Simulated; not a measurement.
**Run report: BN, single-point calculation**

The run: single-point calculation of BN (F-43m, 2 atoms in the cell). Method and program: DFT, PBE, plane waves, norm-conserving potentials, no spin polarisation.

The structure derives from a Materials Project entry. Figures and captions count atoms from 1; the log counts them from 0 in places.

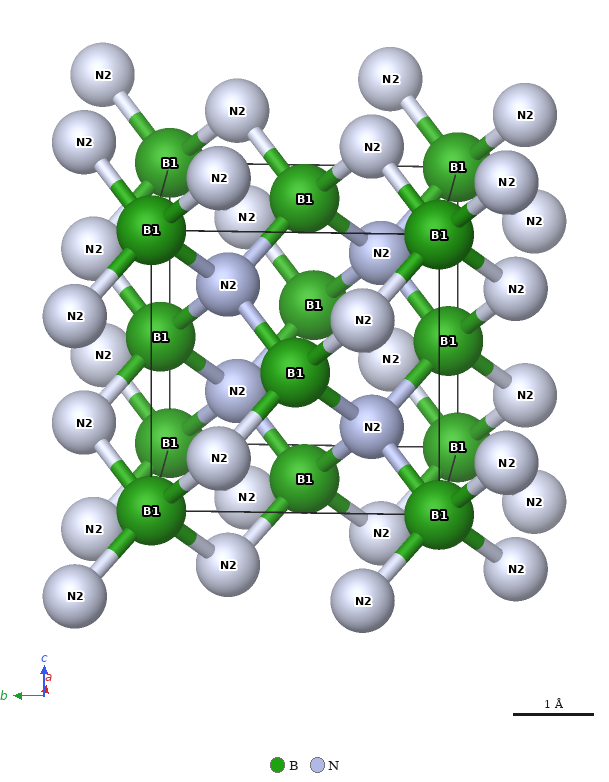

*The structure as given in the input (ball-and-stick view of the cell 4 times as large as that of the calculation, set on its symmetry axes, seen at an oblique angle; neighbours outside the cell are drawn fainter; atoms are numbered from 1 in the order of the input).*

Near neighbours in the crystal (not all of them lie inside the picture): B has 4 N at 1.57 Å; N has 4 B at 1.57 Å.

## Input
```yaml
crystal:
  lattice:
    - [0.0, 1.8123386229, 1.8123386229]
    - [1.8123386229, 0.0, 1.8123386229]
    - [1.8123386229, 1.8123386229, 0.0]
  atoms:
    - { symbol: B, position: [0.0, 0.0, 0.0] }
    - { symbol: "N", position: [0.75, 0.75, 0.75] }
basis:
  ecutwfc: 420
kpoints:
  mp_grid: { grid: [12, 12, 12] }
hamiltonian:
  xc: pbe
  pseudopotentials: { kind: nc }
scf:
  occupations: { method: fixed }
  mixing: { preconditioner: kerker_dos }
output:
  forces: true
  eigenvalues: true
  stress: true
```

Machine: 1 thread of Arm Neoverse V2, 24 GiB of memory available, shared host.

Launched with:
```bash
dft run input.yaml --threads 1 --pin off --max-ram 3072MiB --backend cpu --events-out ev --progress --plain --runs-dir out
```

## Output
```
Warning: basis.ecutwfc = 420 eV is below the records' recommended 1240 eV, and the density's cutoff is lower with it unless basis.ecutrho_ratio is high enough to keep the records' density cutoff: compare with a run at a higher cutoff
Engine: dft, aarch64-unknown-linux-gnu
Pseudopotentials: kind: nc
Pseudopotential: B, nc, valence charge 3, recommended cutoff 1116 eV (normal), B.nc.paw
Pseudopotential: N, nc, valence charge 5, recommended cutoff 1240 eV (normal), N.nc.paw
Functional definition: PBE
  parameter kappa = 0.804
  parameter beta = 0.06672455060314922
  exchange = pbe_x(kappa = kappa, mu = beta*pi^2/3)
  correlation = pbe_c(beta = beta)
Crystal: 2 atoms, lattice volume = 11.906 Å³
Basis set: ecut = 420 eV, 259 PW (Γ), exchange–correlation on 36×36×36 points (8 copies of the dense FFT grid, shifted against one another)
Bands: 8, of which v1, the nominal top of the filled ones, is band 4 counted from 1 (3 counted from 0)
Symmetry: 24 space group operations
Space group: F-43m (ITA 216), of the structure as read, at distance tolerance 2.3e-5 Å
k-points: 72 of 1728 (time reversal used)
Non-local potential: B, projectors of the file, l = 0: 2, l = 1: 2
Non-local potential: N, projectors of the file, l = 0: 2, l = 1: 2
Initial density: superposition of atomic densities (chi_scale 0.1, normalization cell, long waves kept (reshape's long-wave potential 0.00 eV rms))
Initial wavefunctions: pseudopotential atomic-orbital guess
Functional: x = pbe(κ = 0.804, μ = 0.2195149727645171), c = pbe(β = 0.06672455060314922)
SCF iter   1: F=—  HF=-370.668973 eV  |F-HF|=—  |Δ(HF+E_count)|=         —  Δρ=1.46e-1  dr2=9.56e-1  ethr=3.10e-3  ⟨swp⟩=5.6  Hψ=4039  notcnv=0  defer=125
SCF iter   2: F=—  HF=-370.548975 eV  |F-HF|=—  |Δ(HF+E_count)|=   1.20e-1  Δρ=8.41e-2  dr2=3.73e-1  ethr=3.10e-3  ⟨swp⟩=1.0  Hψ=1154  notcnv=0  defer=106
SCF iter   3: F=—  HF=-370.475182 eV  |F-HF|=—  |Δ(HF+E_count)|=   7.38e-2  Δρ=9.08e-3  dr2=4.79e-3  ethr=3.10e-3  ⟨swp⟩=2.6  Hψ=858  notcnv=0  defer=130
SCF iter   4: F=—  HF=-370.478029 eV  |F-HF|=—  |Δ(HF+E_count)|=   2.85e-3  Δρ=3.44e-3  dr2=5.47e-4  ethr=5.99e-5  ⟨swp⟩=3.0  Hψ=1022  notcnv=0  defer=135
SCF iter   5: F=—  HF=-370.478706 eV  |F-HF|=—  |Δ(HF+E_count)|=   6.77e-4  Δρ=2.52e-4  dr2=1.54e-6  ethr=6.84e-6  ⟨swp⟩=2.3  Hψ=1028  notcnv=0  defer=135
SCF iter   6: F=—  HF=-370.479325 eV  |F-HF|=—  |Δ(HF+E_count)|=   6.19e-4  Δρ=3.35e-5  dr2=6.56e-8  ethr=1.25e-9  ⟨swp⟩=8.1  Hψ=3659  notcnv=0
SCF iter   7: F=-370.479325 eV  HF=-370.479325 eV  |F-HF|=2.53e-9  |Δ(HF+E_count)|=   1.52e-7  Δρ=5.06e-6  dr2=2.08e-9  ethr=8.21e-10  ⟨swp⟩=3.3  Hψ=2751  notcnv=0
SCF 1 converged in 7 iterations: F = -370.479325 eV  dr2 = 2.08e-9
SCF converged after 7 iterations
Free energy (F): -370.479325 eV
Harris-Foulkes:  -370.479325 eV  (|F-HF|=2.53e-9)
Internal energy: -370.479325 eV  (E = F + TS)
E sigma→0 (E₀):  -370.479325 eV
Fermi energy:    11.562057 eV
--- Per-component energies (eV) ---
  E_band       = 27.633455
  E_kinetic    = 238.330393
  E_local      = -168.767887  (includes V_loc(G=0)·N_el)
  E_nonlocal   = 4.047408
  E_hartree    = 44.270493
  E_xc         = -130.931907
  E_vxc        = -134.517408  (∫ρ·V_xc dr)
  E_ewald      = -357.427826
  E_smearing   = -0.000000  (= −TS)
  E_closure    = -0.000000  (closes the sum)
  Σ components = -370.479325   (vs F -370.479325, Δ=0.00e0)
--- Forces (eV/Å), atoms counted from 1 ---
  atom   1  B     -0.00000000     0.00000000     0.00000000
  atom   2  N      0.00000000     0.00000000     0.00000000
  max |Σ_I F_I| component: 7.59e-16 eV/Å
--- Stress (GPa, compression-positive) ---
       34.690115       0.000000      -0.000000
        0.000000      34.690115       0.000000
       -0.000000       0.000000      34.690115
  P = ⅓ Tr σ = 34.6901 GPa (346.901 kbar)
--- Band table (eV; the first three rows and the last of 72) ---
  k-point 0: bands = ["-9.5220", "11.5367", "11.5367", "11.5367", "20.2692", "20.2692", "20.2692", "20.8282"]
  k-point 1: bands = ["-9.3418", "10.7654", "11.4573", "11.4573", "20.2599", "20.5643", "20.5643", "21.8127"]
  k-point 2: bands = ["-8.8191", "8.7002", "11.1976", "11.1976", "20.4721", "21.2817", "21.2817", "23.7481"]
  k-point 71: bands = ["-3.8369", "3.8820", "4.6240", "5.0292", "21.4738", "24.5274", "25.8270", "26.7236"]
```

## Key numbers

| quantity | value |
| --- | --- |
| outcome | converged |
| space group (tolerance 0.01 Å) | F-43m (216) |
| electrons treated | 8 |
| free energy | −370.4793 eV |
| Fermi energy | 11.562 eV |
| gap on the k-point mesh | 4.01 eV |
| pressure | 34.69 GPa |
| largest force (length of the vector) | under 0.001 eV/Å |
| wall time | 1.2 s |
| peak memory | 0.2 GiB |

Settings chosen away from the usual ones: hamiltonian.pseudopotentials set to {"kind": "nc"}; scf.mixing.preconditioner set to kerker_dos. These settings are looser than, or depart from, a standard set-up, so the numbers are not reference values for this system. Warnings of the run: the cutoff is below the recommended one.
